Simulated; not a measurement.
# Soft modes of Bi

Bi, cubic, space group Im3̄m (No. 229), with a = 3.892 Å. Frequencies computed with LDA from force constants that density-functional perturbation theory gave on 4 × 4 × 4 wavevectors (a plane-wave cutoff of 420 eV and 12 × 12 × 12 k-points).

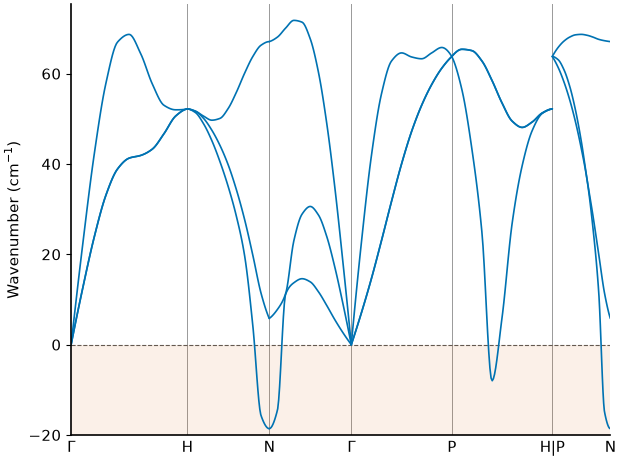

What lies below zero in the plot are imaginary frequencies. One branch dips below zero; the softest mode has 18.6i cm⁻¹, at N. A static lattice of this kind isn't a minimum of the energy with LDA: displacing the atoms along the softest mode lowers it. Interpolated over the whole Brillouin zone, roughly 3 % of the modes are imaginary. So small an imaginary frequency can change sign with the volume or the settings. Whether the structure survives at higher temperature isn't settled by this: that takes anharmonic calculations.

This is not the usual form of Bi, which has the space group R3̄m.

The run (DFPT phonons, LDA, Bi, 1 atom, k-mesh 12×12×12, cutoff 420 eV, q-mesh 4×4×4) took 58 s on 4 threads of Arm Neoverse V1, shared host.
